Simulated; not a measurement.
## Run report: BN, single-point calculation

The run: single-point calculation of BN (P1, 8 atoms in the cell). Method and program: DFT r2SCAN, scalar-relativistic, plane waves, PAW, no spin polarisation.

The structure derives from a Materials Project entry. It belongs to a series of runs on one base structure; here: all atoms moved at random (sigma 0.3 A a component), cell strained at random (sigma 0.03). Figures and captions count atoms from 1; the log counts them from 0 in places.

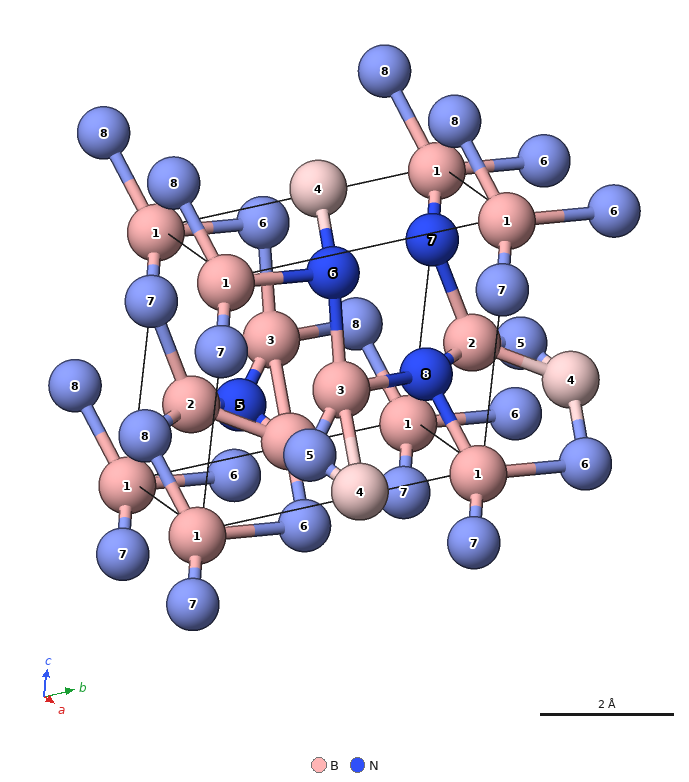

**Figure 1.** The structure (ball-and-stick view of the cell of the calculation, seen slightly off an axis; neighbours outside the cell are drawn fainter; atoms are numbered from 1 in the order of the input).

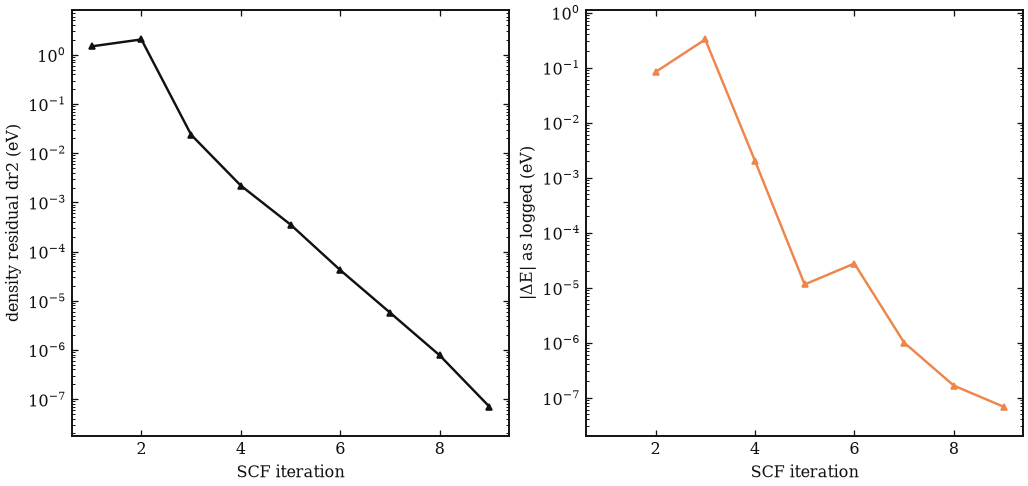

**Figure 2.** Convergence of the self-consistent field: density residual dr2 and size of the energy change against the SCF iteration. The residual falls almost steadily, with no more than small rises.

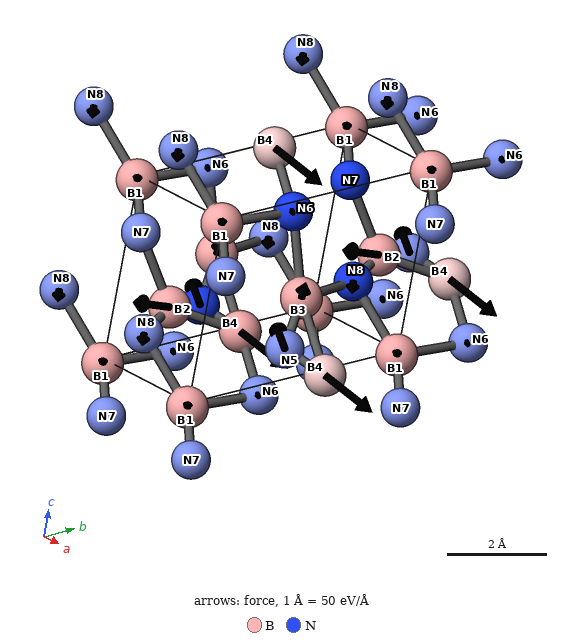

**Figure 3.** Forces on the atoms as black arrows (ball-and-stick view of the cell of the calculation, seen slightly off an axis; neighbours outside the cell are drawn fainter; atoms are numbered from 1 in the order of the input); the smallest are left out. The largest act on B4 (62.40 eV/Å); B2 (57.69 eV/Å); N5 (56.32 eV/Å); B3 (19.72 eV/Å). The geometry is not a stationary point of this energy.

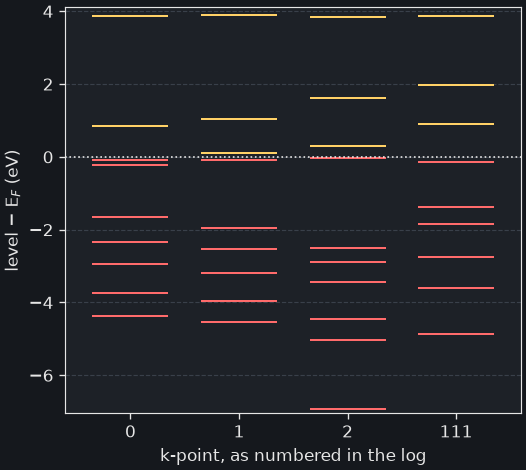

**Figure 4.** Kohn–Sham levels near the Fermi level (dotted) at the few k-points that the log prints; levels within 0.02 eV of each other stand side by side. The system is metallic on the full mesh.

These pictures come from the run below.

The input
```yaml
crystal:
  lattice:
    - [2.3587278194, -1.532670802, 3.2899704602]
    - [-0.0655238331, 2.9115762264, 3.2727202607]
    - [-2.5569893515, -1.5714767456, 3.4204315867]
  atoms:
    - { symbol: B, position: [1.0424723787, 0.9775375098, 0.9934055004] }
    - { symbol: B, position: [0.4811798948, 1.0557506822, 0.382406717] }
    - { symbol: B, position: [1.0604634949, 0.4377981807, 0.4620210763] }
    - { symbol: B, position: [0.4867853797, 0.4295019745, 1.1454938101] }
    - { symbol: "N", position: [0.3380706529, 0.272872968, 0.2989093045] }
    - { symbol: "N", position: [0.8301357162, 0.4229386617, 0.8823563819] }
    - { symbol: "N", position: [0.3378452795, 0.907653059, 0.7973091316] }
    - { symbol: "N", position: [0.7527792033, 0.8256789641, 0.3678300783] }
basis:
  ecutwfc: 500
kpoints:
  mp_grid: { grid: [6, 6, 6] }
hamiltonian:
  xc: r2scan
scf:
  occupations: { method: methfessel_paxton, width: 0.2 }
output:
  forces: true
  stress: true
  eigenvalues: true
```

Launch command:
```bash
dft run input.yaml --threads 1 --pin off --max-ram 2560MiB --backend cpu --events-out ev --progress --plain --runs-dir out
```

Output
```
Engine: dft, x86_64-unknown-linux-gnu
Pseudopotentials: kind: paw
Pseudopotential: B, paw, valence charge 3, recommended cutoff 500 eV (meta_gga), B.paw
Pseudopotential: N, paw, valence charge 5, recommended cutoff 500 eV (meta_gga), N.paw
Functional definition: r2SCAN
  parameter k0 = 0.174
  parameter k1 = 0.065
  parameter a1 = 4.9479
  exchange = r2scan_x(k0 = k0, k1 = k1, a1 = a1)
  correlation = r2scan_c
Crystal: 8 atoms, lattice volume = 72.936 Å³
Basis set: ecut = 500 eV, 1845 PW (Γ), exchange–correlation on 128×128×144 points (64 copies of the dense FFT grid, shifted against one another)
Bands: 24, of which v1, the nominal top of the filled ones, is band 16 counted from 1 (15 counted from 0)
Symmetry: 1 space group operations
Space group: P1 (ITA 1), of the structure as read, at distance tolerance 4.2e-5 Å
k-points: 112 of 216 (time reversal used)
Non-local potential: B, projectors of the file, l = 0: 2, l = 1: 2, l = 2: 1
Non-local potential: N, projectors of the file, l = 0: 2, l = 1: 2, l = 2: 1
PAW form: soft (Blöchl's): semilocal exchange-correlation on the pseudo side does not see the compensation charge
PAW frozen core: B, regenerated for the run's functional (the file was generated under x = pbe(κ = 0.804, μ = 0.2195149727645171), c = pbe(β = 0.06672455060314922))
PAW frozen core: N, regenerated for the run's functional (the file was generated under x = pbe(κ = 0.804, μ = 0.2195149727645171), c = pbe(β = 0.06672455060314922))
PAW one-centre angular grid: B, 302 points (default); XC on 160 Gauss nodes
PAW one-centre angular grid: N, 302 points (default); XC on 160 Gauss nodes
Initial density: superposition of atomic densities (neutral atoms: chi_scale 0, normalization atom), corrected by the library's trained network
Initial wavefunctions: pseudopotential atomic-orbital guess
Functional: x = r2scan, c = r2scan; τ floored in thin density (d = 2e-4 eV/Å³)
SCF iter   1: F=—  HF=-2144.594995 eV  |F-HF|=—  |Δ(HF+E_count)|=         —  Δρ=3.55e-2  dr2=1.49e0  dr2_τ=2.65e0  ethr=1.77e-3  ⟨swp⟩=6.0  Hψ=14042  notcnv=0
preconditioner: auto → none  [insulator: Δε(μ)=0.483 eV  Ē_g=13.850 eV  σ=0.200 eV  W_gap=0.97  n_scr=14 (ndim 8)  ℏωp=23.8 eV  f_vac=0.026  D(μ)=-0.01/eV (n_scr^D=0)  ε∞_Penn≈4.0]
SCF iter   2: F=—  HF=-2144.678055 eV  |F-HF|=—  |Δ(HF+E_count)|=   8.31e-2  S|Δr|=    0.00e0  Δρ=4.58e-2  dr2=2.06e0  dr2_τ=2.18e-1  ethr=1.77e-3  ⟨swp⟩=3.0  Hψ=6618  notcnv=0  defer=259
preconditioner: auto → LDOS  [metal: Δε(μ)=0.021 eV  Ē_g=13.614 eV  σ=0.200 eV  W_gap=0.09  n_scr=14 (ndim 8)  ℏωp=23.8 eV  f_vac=0.023  D(μ)=1.40/eV (n_scr^D=8)  β→1.0]
SCF iter   3: F=—  HF=-2144.353085 eV  |F-HF|=—  |Δ(HF+E_count)|=   3.25e-1  S|Δr|=    0.00e0  Δρ=6.89e-3  dr2=2.37e-2  dr2_τ=4.90e-3  ethr=1.77e-3  ⟨swp⟩=2.6  Hψ=4629  notcnv=0  defer=259
SCF iter   4: F=—  HF=-2144.355108 eV  |F-HF|=—  |Δ(HF+E_count)|=   2.02e-3  S|Δr|=    0.00e0  Δρ=1.81e-3  dr2=2.19e-3  dr2_τ=3.54e-4  ethr=7.42e-5  ⟨swp⟩=2.3  Hψ=5400  notcnv=0  defer=226
SCF iter   5: F=—  HF=-2144.355119 eV  |F-HF|=—  |Δ(HF+E_count)|=   1.14e-5  S|Δr|=    0.00e0  Δρ=6.67e-4  dr2=3.53e-4  dr2_τ=2.18e-5  ethr=6.83e-6  ⟨swp⟩=2.7  Hψ=4344  notcnv=0  defer=226
SCF iter   6: F=—  HF=-2144.355147 eV  |F-HF|=—  |Δ(HF+E_count)|=   2.74e-5  S|Δr|=    0.00e0  Δρ=2.23e-4  dr2=4.19e-5  dr2_τ=2.88e-6  ethr=1.10e-6  ⟨swp⟩=2.2  Hψ=3511  notcnv=0  defer=226
SCF iter   7: F=—  HF=-2144.355146 eV  |F-HF|=—  |Δ(HF+E_count)|=   1.00e-6  S|Δr|=    0.00e0  Δρ=9.54e-5  dr2=5.73e-6  dr2_τ=3.30e-7  ethr=1.31e-7  ⟨swp⟩=2.4  Hψ=3698  notcnv=0  defer=226
SCF iter   8: F=—  HF=-2144.355145 eV  |F-HF|=—  |Δ(HF+E_count)|=   1.65e-7  S|Δr|=    0.00e0  Δρ=3.29e-5  dr2=7.73e-7  dr2_τ=2.97e-8  ethr=1.79e-8  ⟨swp⟩=2.3  Hψ=3651  notcnv=0  defer=226
SCF iter   9: F=-2144.355145 eV  HF=-2144.355145 eV  |F-HF|=3.95e-8  |Δ(HF+E_count)|=   6.83e-8  S|Δr|=    0.00e0  Δρ=9.26e-6  dr2=6.99e-8  dr2_τ=4.45e-9  ethr=3.13e-10  ⟨swp⟩=10.6  Hψ=15266  notcnv=0
SCF 1 converged in 9 iterations: F = -2144.355145 eV  dr2 = 6.99e-8
  greatest PAW one-centre occupation: 0.917 electrons in one spin orbital (limit 2), on the N atom at site 4 (counted from 0), in its partial waves of l = 0
SCF converged after 9 iterations
Stability not checked: this state was not tested for a lower state beside it, because cold or Methfessel-Paxton smearing, or corrected tetrahedra, fill the levels in a way that the test cannot read (fill_not_monotonic; see scf.lower_state_search)
Free energy (F): -2144.355145 eV
Harris-Foulkes:  -2144.355145 eV  (|F-HF|=3.95e-8)
Internal energy: -2144.351764 eV  (E = F + TS)
E sigma→0 (E₀):  -2144.354300 eV
Entropy (-TS):   -0.003381 eV (-0.423 meV/atom)
Fermi energy:    6.558157 eV
--- Per-component energies (eV) ---
  E_band       = -113.324854
  E_kinetic    = 754.861225
  E_local      = -1498.371825  (includes V_loc(G=0)·N_el)
  E_nonlocal   = 253.215910
  E_hartree    = 476.808723
  E_xc         = -363.667085
  E_vxc        = -505.437835  (∫ρ·V_xc dr)
  E_paw        = -845.574775  (= ΣΔE_a)
  E_vpaw       = -100.869870  (= ΣTr[D̂ρ^β])
  E_aug_tail   = 0.000073  (compensation charges beyond the density's cutoff)
  E_vtau       = 29.657920  (kinetic-family band-sum trace: ∫τ·v_τ [+ j·A + Jᵃ·Aᵃ] dr)
  E_ewald      = -921.431983
  E_core_change = -0.192027  (= ΣΔE_core)
  E_smearing   = -0.003381  (= −TS)
  E_closure    = 0.000000  (closes the sum)
  Σ components = -2144.355145   (vs F -2144.355145, Δ=0.00e0)
--- Forces (eV/Å), atoms counted from 1 ---
  atom   1  B     -7.05212802     3.89594155    -0.11063954
  atom   2  B     -0.01609586   -57.60627222     3.11479269
  atom   3  B    -17.13800178     9.36363236     2.70418280
  atom   4  B     48.83018671    29.71328404    25.03654678
  atom   5  N    -40.76069033    26.95398208   -27.99039580
  atom   6  N      1.10765518    -4.61082789    -2.04353477
  atom   7  N      1.08169845    -1.64355240    -0.09798058
  atom   8  N     13.94711375    -6.06592178    -0.61286554
  max |Σ_I F_I| component: 2.66e-4 eV/Å
--- Stress (GPa, compression-positive) ---
       76.357490       0.650053      47.127747
        0.650107     152.319466      22.505231
       47.127746      22.505289      24.198574
  P = ⅓ Tr σ = 84.2918 GPa (842.918 kbar)
--- Band table (eV; the first three rows and the last of 112) ---
  k-point 0: bands = ["-20.0812", "-12.2608", "-10.1734", "-9.6972", "-8.8387", "-7.3178", "-5.3364", "-2.5825", "-1.4231", "-0.9618", "2.1787", "2.8315", "3.6111", "4.2196", "4.9008", "6.3231", "6.4781", "7.3950", "10.4332", "10.8069", "11.1836", "11.5872", "12.5749", "14.4760"]
  k-point 1: bands = ["-20.0751", "-12.1871", "-10.4764", "-9.7033", "-8.7023", "-7.2556", "-5.2740", "-2.5065", "-1.2650", "-0.8809", "2.0308", "2.5958", "3.3713", "4.0328", "4.5997", "6.4730", "6.6640", "7.5994", "10.4431", "10.8265", "11.2897", "11.9471", "13.0609", "14.5143"]
  k-point 2: bands = ["-20.0628", "-11.9672", "-11.0019", "-9.8267", "-8.4305", "-7.1638", "-5.1538", "-2.4176", "-1.0355", "-0.3706", "1.5369", "2.0922", "3.1139", "3.6757", "4.0674", "6.5218", "6.8469", "8.1828", "10.3897", "11.1452", "11.8273", "12.5207", "13.8005", "14.4928"]
  k-point 111: bands = ["-20.0481", "-12.0570", "-10.2629", "-9.8504", "-8.8283", "-7.4351", "-5.6954", "-2.8325", "-1.5244", "-1.0522", "1.7032", "2.9548", "3.8211", "4.7129", "5.1863", "6.4088", "7.4509", "8.5194", "10.4376", "11.3275", "12.0610", "12.2796", "13.4247", "14.1107"]
```

Key numbers

| quantity | value |
| --- | --- |
| outcome | converged |
| space group (tolerance 0.01 Å) | P1 (1) |
| electrons treated | 32 |
| free energy | −2144.3551 eV |
| Fermi energy | 6.558 eV |
| gap on the k-point mesh | none (metallic) |
| pressure | 84.29 GPa |
| largest force (length of the vector) | 62.403 eV/Å |
| hardware | 1 thread of Intel Xeon @ 2.70GHz, 189 GiB of memory available, shared host |
| wall time | 37 s |
| peak memory | 0.59 GiB |
